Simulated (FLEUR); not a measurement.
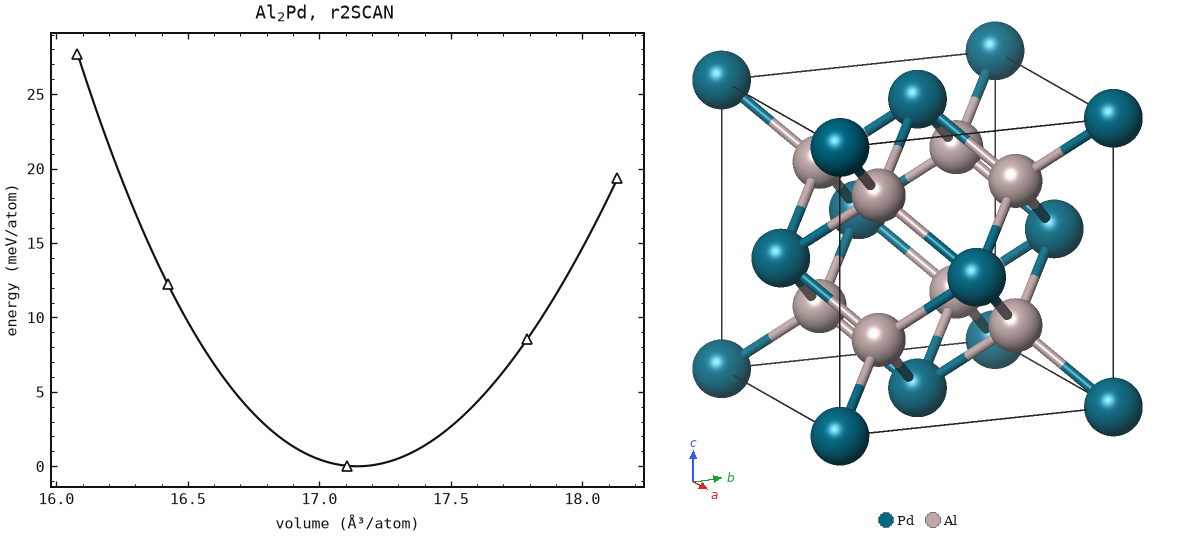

Plotted: energy against volume for Al₂Pd, space group Fm-3m (No. 225). The conventional cell is drawn beside the plot.

Starting cell:
```cif
data_structure
_symmetry_space_group_name_H-M 'P 1'
_symmetry_Int_Tables_number 1
_cell_length_a 4.1713
_cell_length_b 4.1713
_cell_length_c 4.1713
_cell_angle_alpha 60.000
_cell_angle_beta 60.000
_cell_angle_gamma 60.000
_cell_volume 51.32
loop_
_atom_site_label
_atom_site_type_symbol
_atom_site_fract_x
_atom_site_fract_y
_atom_site_fract_z
_atom_site_occupancy
Pd1 Pd 0.00000 0.00000 0.00000 1
Al1 Al 0.75000 0.75000 0.75000 1
Al2 Al 0.25000 0.25000 0.25000 1
```

Calculation (FLEUR MaX-R8.1 (later development tree)): all-electron LAPW DFT, no spin polarisation; energies at scaled volumes of the given cell, shape and fractions fixed, counted from the fit's minimum, third-order Birch-Murnaghan fit. Level: r2SCAN.

- k mesh: 8×8×8
- occupations: Fermi–Dirac
- smearing width: 0.05 eV
- potentials: all electron
- program settings: basis FLAPW, kmax 5.27 1/bohr

This calculation gives: equilibrium volume 17.14 Å³/atom and bulk modulus 120 GPa.

Now Pd is replaced by Pt on all its sites, which gives Al₂Pt in the same structure. How do these quantities change?

The equilibrium volume hardly changes (17.14 and 17.17 Å³/atom) and the bulk modulus rises from 120 to 141 GPa (+18 %).

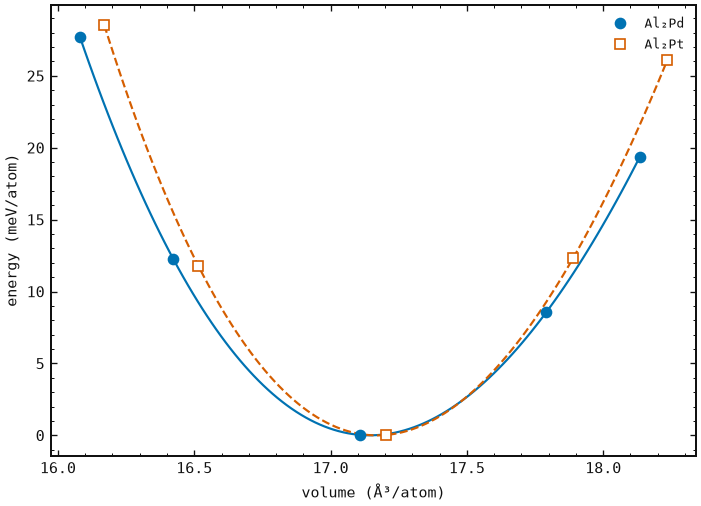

The two results together.

For Al₂Pt, limits of the calculation: spin-orbit coupling left out, heavy elements.

V0 and the bulk modulus come from third-order Birch–Murnaghan fits.
